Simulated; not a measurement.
# MoSeS (2H monolayer (Janus)): the gap up the ladder of methods

Which level of theory is worth its cost for the gap of MoSeS (2H monolayer (Janus))?

Program: an electronic-structure code. Level of theory: density functionals, hybrids and G0W0, plane waves, PAW. Results are calculated unless marked as measured.

**What was measured.**

- Gap 1.755 eV: optical gap, A-exciton transition energy from PL; photoluminescence; 77 K; monolayer (exfoliated MoSe2 monolayer thermally sulfurized at 800 C) on SiO2/Si (“Lifetime of Excitons in Janus Monolayer MoSSe Prepared from Exfoliated MoSe2”, 2021, arxiv:2112.11211).

This is a report of a sequence of runs, with most program output left out.

In doubt: masses and optical values from hybrid runs of this build are listed as unsure (step 8), which bears on the screening that GW takes from such a start.

## (1) Starting point

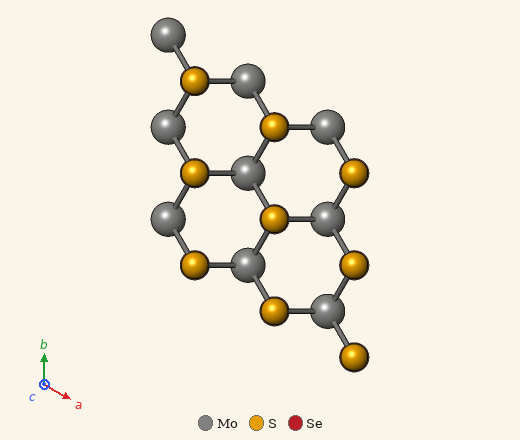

Start, viewed from above; molybdenum grey, sulfur orange, selenium red. 3×3×1 cells are drawn.

The cell holds 3 atoms: 1 Mo, 1 S and 1 Se. Cell: a = 3.252 Å, b = 3.252 Å, c = 29.700 Å, α = 90.0°, β = 90.0°, γ = 120.0°. Vacuum lies along c.

The structure was relaxed with PBE. The runs that relaxed it are not among those shown. The Coulomb interaction is cut off across the vacuum.

## (2) PBE on the 6×6×1 mesh

The cheap functional maps the bands first; the places of the edges decide which points the dearer methods must see.

This step: DFT, PBE, plane waves, PAW; PAW set soft_1.

input.yaml

```yaml
crystal:
  lattice:
    - [3.2515925541, 0.0, 0.0]
    - [-1.625796277, 2.8159617546, 0.0]
    - [0.0, 0.0, 29.7]
  atoms:
    - { symbol: Mo, position: [0.3333333333, 0.6666666667, 0.5029576217] }
    - { symbol: S, position: [0.6666666667, 0.3333333333, 0.554386657] }
    - { symbol: Se, position: [0.6666666667, 0.3333333333, 0.445613343] }
  periodic: [true, true, false]
kpoints:
  mp_grid: { grid: [6, 6, 1] }
  band_path:
    path:
      - [0, 0, 0]
      - [0.5, 0, 0]
      - [0.3333333333333, 0.3333333333333, 0]
      - [0, 0, 0]
    npoints: 10
hamiltonian:
  xc: pbe
  pseudopotentials: { kind: paw, paw: { folder: soft_1 } }
scf:
  occupations: { method: fermi_dirac, width: 0.02 }
  n_extra_bands: 5
output:
  eigenvalues: true
  write_density: true
  write_potential: true
  elf: true
  volumetric_format: npy
```

Command:

```console
> dft run input.yaml --threads 4 --pin off --max-ram 17510MiB --backend cpu --events-out ev --progress --plain --runs-dir out
```

Elapsed: 4.6 s, on 4 threads of Arm Neoverse V1, shared host; peak memory 0.52 GiB; 16 s of CPU time.

This step gave:

- filled bands: 18
- gap: 1.550 eV
- valence top at: Γ
- conduction bottom at: K
- least direct gap: 1.563 eV
- cell height: 29.70 Å
- thickness between outer atoms: 3.231 Å
- ionisation potential (top face): 6.021 eV
- electron affinity (top face): 4.472 eV

The gap is indirect, with the least direct gap 0.014 eV higher.

## (3) PBE+SOC on the 9×9×1 mesh

The many-body steps leave out spin-orbit coupling, so its effect is taken from a two-component run, with twice the bands.

This step: DFT, PBE with spin-orbit coupling, plane waves, PAW; PAW set soft_1.

input.yaml: that of step 2 with these lines changed.

```diff
@@ -11,3 +11,3 @@
 kpoints:
-  mp_grid: { grid: [6, 6, 1] }
+  mp_grid: { grid: [9, 9, 1] }
   band_path:
@@ -21,11 +21,10 @@
   xc: pbe
-  pseudopotentials: { kind: paw, paw: { folder: soft_1 } }
+  pseudopotentials: { kind: paw_fr, paw: { folder: soft_1 } }
 scf:
-  occupations: { method: fermi_dirac, width: 0.02 }
-  n_extra_bands: 5
+  occupations: { method: fixed }
+  n_extra_bands: 10
+magnetization:
+  noncollinear: true
+  spin_orbit: true
 output:
   eigenvalues: true
-  write_density: true
-  write_potential: true
-  elf: true
-  volumetric_format: npy
```

The job ended after 30 s (4 threads; peak memory 1.3 GiB; 1.9 min of CPU time).

This step gave:

- filled bands: 36
- gap: 1.470 eV
- valence top at: K
- conduction bottom at: K
- least direct gap: 1.470 eV
- cell height: 29.70 Å
- thickness between outer atoms: 3.231 Å
- ionisation potential (top face): 5.950 eV
- electron affinity (top face): 4.480 eV

The gap stands −0.08 eV against PBE, and the valence top moves to (0.333, 0.333, 0.000).

## (4) r2SCAN on the 9×9×1 mesh

The meta-GGA depends on the orbitals through the kinetic-energy density, which usually opens the gap somewhat.

This step: DFT, r2SCAN, plane waves, PAW; PAW set soft_1.

input.yaml, the sections that differ from step 3:

```yaml
kpoints:
  mp_grid: { grid: [9, 9, 1] }
  band_path:
    path: [[0.0, 0.0, 0.0], [0.5, 0.0, 0.0], [0.3333333333, 0.3333333333, 0.0]]
    npoints: 1
hamiltonian:
  xc: r2scan
  pseudopotentials: { kind: paw, paw: { folder: soft_1 } }
scf:
  occupations: { method: fixed }
  n_extra_bands: 5
# crystal, output: as in step 3
# magnetization: removed
```

The job ended after 8.2 s (4 threads; peak memory 0.95 GiB; 31 s of CPU time).

This step gave:

```
gap                             : 1.626 eV
valence top at                  : Γ
conduction bottom at            : K
least direct gap                : 1.660 eV
ionisation potential (top face) : 6.218 eV
electron affinity (top face)    : 4.592 eV
```

The gap stands +0.08 eV against PBE.

## (5) HSE06 on the 6×6×1 mesh

The screened hybrid is the usual rung above semilocal functionals: a quarter of exact exchange, cut off beyond a few ångström.

This step: DFT, HSE06, plane waves, PAW; PAW set soft_1.

input.yaml: that of step 4 with these lines changed.

```diff
@@ -11,3 +11,3 @@
 kpoints:
-  mp_grid: { grid: [9, 9, 1] }
+  mp_grid: { grid: [6, 6, 1] }
   band_path:
@@ -16,3 +16,3 @@
 hamiltonian:
-  xc: r2scan
+  xc: hse06
   pseudopotentials: { kind: paw, paw: { folder: soft_1 } }
@@ -21,3 +21,8 @@
   n_extra_bands: 5
+  convergence: { dr2_threshold: 1.0e-10 }
 output:
   eigenvalues: true
+  write_density: true
+  write_potential: true
+  elf: true
+  volumetric_format: npy
```

Elapsed: 49 s, on 4 threads; peak memory 3.5 GiB; 3.1 min of CPU time.

This step gave:

```yaml
gap: 2.014 eV
valence_top_at: K
conduction_bottom_at: K
least_direct_gap: 2.014 eV
ionisation_potential_top_face: 6.467 eV
electron_affinity_top_face: 4.454 eV
```

The gap stands +0.46 eV against PBE, and the valence top moves to (0.333, 0.333, 0.000).

## (6) PBE0 on the 6×6×1 mesh

PBE0 keeps its quarter of exact exchange at all distances, which suits crystals with ε∞ near 4 best.

This step: DFT, PBE0, plane waves, PAW; PAW set soft_1.

input.yaml: that of step 5 with these lines changed.

```diff
@@ -16,3 +16,3 @@
 hamiltonian:
-  xc: hse06
+  xc: pbe0
   pseudopotentials: { kind: paw, paw: { folder: soft_1 } }
@@ -21,8 +21,3 @@
   n_extra_bands: 5
-  convergence: { dr2_threshold: 1.0e-10 }
 output:
   eigenvalues: true
-  write_density: true
-  write_potential: true
-  elf: true
-  volumetric_format: npy
```

The job ended after 47 s (4 threads; peak memory 3.5 GiB; 2.9 min of CPU time).

This step gave:

* gap: 2.677 eV
* valence top at: K
* conduction bottom at: K
* least direct gap: 2.677 eV
* ionisation potential (top face): 6.815 eV
* electron affinity (top face): 4.138 eV

The gap stands +1.13 eV against PBE, and the valence top moves to (0.333, 0.333, 0.000).

## (7) G0W0@PBE, 6×6×1 mesh, 527 empty bands, screening to 90 eV, PAW set soft_1 files

G0W0 replaces the xc potential by the self-energy, built once from these orbitals. Only a window of levels is corrected, while the sums run over the empty bands that the input names. This step takes PAW set soft_1 files.

This step: G0W0 on PBE, plane waves, PAW; PAW set soft_1.

input.yaml: that of step 6 with these lines changed.

```diff
@@ -12,7 +12,4 @@
   mp_grid: { grid: [6, 6, 1] }
-  band_path:
-    path: [[0.0, 0.0, 0.0], [0.5, 0.0, 0.0], [0.3333333333, 0.3333333333, 0.0]]
-    npoints: 1
 hamiltonian:
-  xc: pbe0
+  xc: pbe
   pseudopotentials: { kind: paw, paw: { folder: soft_1 } }
@@ -20,4 +17,8 @@
   occupations: { method: fixed }
-  n_extra_bands: 5
-output:
-  eigenvalues: true
+  convergence: { dr2_threshold: 1.0e-10 }
+gw:
+  n_empty_bands: 527
+  ecut_chi: 90.0
+  qp_bands: [v2, c2]
+  qp_kpoints: band_edges
+  screening: { model: contour_deformation }
```

Elapsed: 6 min, on 4 threads; peak memory 5.1 GiB.

This step gave:

* bands summed: 545
* plane waves in the screening matrix: 567
* G0W0 gap on the mesh: 2.254 eV
* k of the valence top: 0.3333, 0.3333, 0
* k of the conduction bottom: 0.3333, 0.3333, 0
* starting gap on the mesh: 1.550 eV
* least direct G0W0 gap on the computed points: 2.254 eV

The gap on the mesh goes from 1.55 eV to 2.25 eV, a correction of +0.70 eV. Between the two edge states, bare exchange in place of the xc potential would open the gap by 4.77 eV, and correlation takes back 4.08 eV.

## (8) G0W0@HSE06, 6×6×1 mesh, 245 empty bands, screening to 54 eV, PAW set soft_1 files

The same correction from a different start measures what one shot leaves open. Bands and cutoff are not those of the step before, so part of the change comes from them.

This step: G0W0 on HSE06, plane waves, PAW; PAW set soft_1.

input.yaml: that of step 7 with these lines changed.

```diff
@@ -13,3 +13,3 @@
 hamiltonian:
-  xc: pbe
+  xc: hse06
   pseudopotentials: { kind: paw, paw: { folder: soft_1 } }
@@ -17,6 +17,5 @@
   occupations: { method: fixed }
-  convergence: { dr2_threshold: 1.0e-10 }
 gw:
-  n_empty_bands: 527
-  ecut_chi: 90.0
+  n_empty_bands: 245
+  ecut_chi: 54.0
   qp_bands: [v2, c2]
```

Wall time 3.8 min (4 threads); peak memory 3.5 GiB.

This step gave:

- bands summed: 263
- plane waves in the screening matrix: 209
- G0W0 gap on the mesh: 2.472 eV
- k of the valence top: 0.3333, 0.3333, 0
- k of the conduction bottom: 0.3333, 0.3333, 0
- starting gap on the mesh: 2.013 eV
- least direct G0W0 gap on the computed points: 2.472 eV

Against the run with 6×6×1 mesh, 527 empty bands, screening to 90 eV, PAW set soft_1 files on PBE, the gap moves by +0.22 eV, while the start moved by +0.46 eV.

## (9) Gap and cost by level

Times are wall times on 4 threads of Arm Neoverse V1, shared host, good to a factor of about two. G0W0 rows are gaps on the mesh, lowered by the amount that the mesh misses the start's edges, a rough step that assumes the same correction there, and left as they are where G0W0 moved an edge. Each GW time includes its own self-consistent start, and the row with a band path holds that path's cost.

```tsv
level	mesh	empty bands, cutoff	gap (eV)	least direct gap (eV)	time
PBE	6×6×1	-	1.55	1.56	4.6 s
PBE+SOC	9×9×1	-	1.47	1.47	30 s
r2SCAN	9×9×1	-	1.63	1.66	8.2 s
HSE06	6×6×1	-	2.01	2.01	49 s
PBE0	6×6×1	-	2.68	2.68	47 s
G0W0@PBE	6×6×1	527, 90 eV	2.25	-	6 min
G0W0@HSE06	6×6×1	245, 54 eV	2.47	-	3.8 min
```

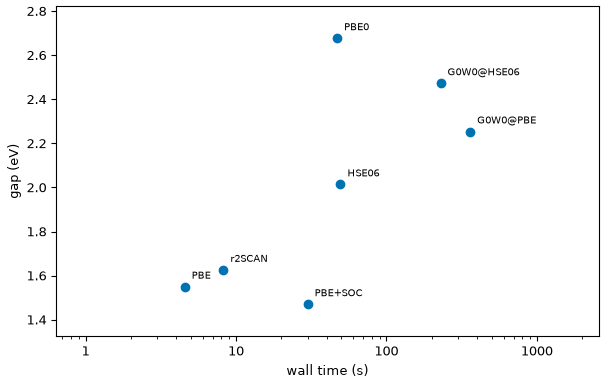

Gap against wall time for each level.

## (10) Results

| Property | Result |
| --- | --- |
| PBE | 1.55 eV |
| PBE+SOC | 1.47 eV |
| r2SCAN | 1.63 eV |
| HSE06 | 2.01 eV |
| PBE0 | 2.68 eV |
| G0W0@PBE | 2.25 eV (545 bands) |
| G0W0@HSE06 | 2.47 eV (263 bands) |
| how G0W0 is read | gap on the mesh, lowered by the amount that the mesh misses the start's edges, a rough step that assumes the same correction there |
| known limits | not at the basis limit; coarse mesh for a sheet; no spin-orbit coupling |

What this shows: The lowest rung within 0.25 eV of G0W0@PBE is HSE06 (2.01 eV). Of the functionals, HSE06 lies nearest G0W0@PBE (−0.24 eV), at 0.14 times its time. The G0W0 values span 0.22 eV over their starting points, which themselves span 0.46 eV; the highest and lowest are at different counts of bands, so the spread is not like for like. PBE0 lies 0.66 eV above HSE06, from the long-range exchange that HSE06 screens away. Spin-orbit coupling changes the PBE gap by −0.08 eV; only rows marked SOC hold it. The G0W0 rows differ in bands and cutoff, so their differences hold a basis part of either sign. Against experiment, by G0W0@PBE: the direct gap of 2.25 eV lies +0.50 eV from the measured 1.755 eV (exciton, 77 K, on SiO2/Si, 2021). An exciton line or allowed optical edge lies below the quasiparticle gap by the binding energy; a forbidden edge can push the onset above it. The computed sheet is free-standing; a substrate or cover screens it further and lowers both gap and binding, while the exciton line moves little. The calculation has static nuclei and no excitons; a measured gap holds zero-point and thermal motion, which mostly lowers it. Bands and cutoff are finite, so the gap is not at the basis limit. The miss can reach some tenths of an eV and take either sign; the mesh is an error of its own. The mesh in the plane is coarse for a sheet; gap and any exciton binding can still move on denser ones.

[Paths, hosts, dates, memory and timing lines, banners, echoed tables and standing remarks are left out of the program output.]

[Logs are printed without paths, hosts, clocks, repeated set-up lines and the standing remarks that a program may print on its own settings, such as how far it seeks lower states.]

[Runs of the session that timed out or met a known fault of the program may be left out.]

[Cells called generated may have been cut or substituted from an entry of the Crystallography Open Database or the Materials Project.]

[Hosts, paths, dates, database ids (printed as entryN), source tags and the programs' standing remarks are cut or masked in the printed files.]
